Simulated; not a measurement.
# Phonon branches of CuPd

CuPd (space group Pm3̄m, No. 221), a = 2.961 Å. The plot shows phonons computed with PBEsol by density-functional perturbation theory on 4 × 4 × 4 wavevectors, at the computed lattice constants. Acoustic and optical branches have colours of their own.

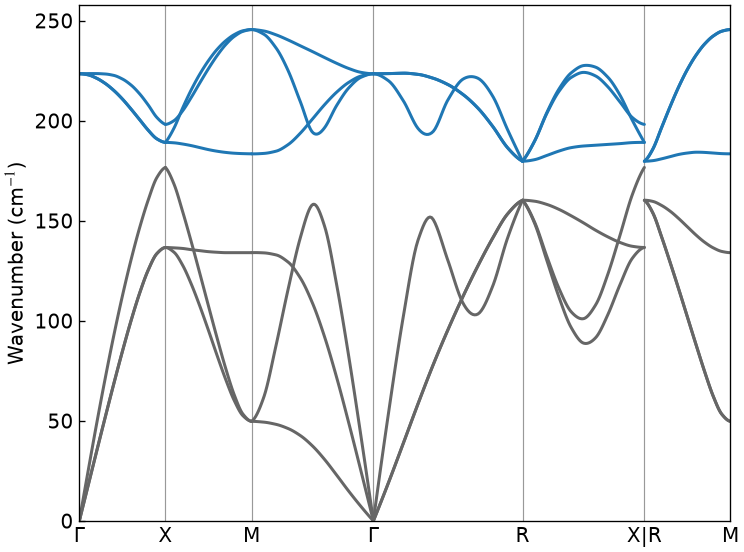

**How many atoms does the primitive cell hold, judging by the number of branches?** Two: there are 6 branches, three for each atom.

**What is the highest frequency on the path, in cm⁻¹ and in THz?** 246 cm⁻¹, which is 7.36 THz.

**Which of the acoustic branches coincide along a line from Γ?** Along Γ–X, for example, the two lowest branches coincide: they are the transverse acoustic pair, which reaches 137 cm⁻¹ at X.

**What do the slopes of the acoustic branches at Γ tell?** The slopes of the acoustic branches next to Γ give speeds of sound towards X of 3.1 km/s for the two transverse waves and 4.3 km/s for the longitudinal one.

Run time: 11 min on 4 threads of Arm Neoverse V1, shared host (DFPT phonons, PBEsol, CuPd, 2 atoms, k-mesh 16×16×16, cutoff 420 eV, q-mesh 4×4×4).
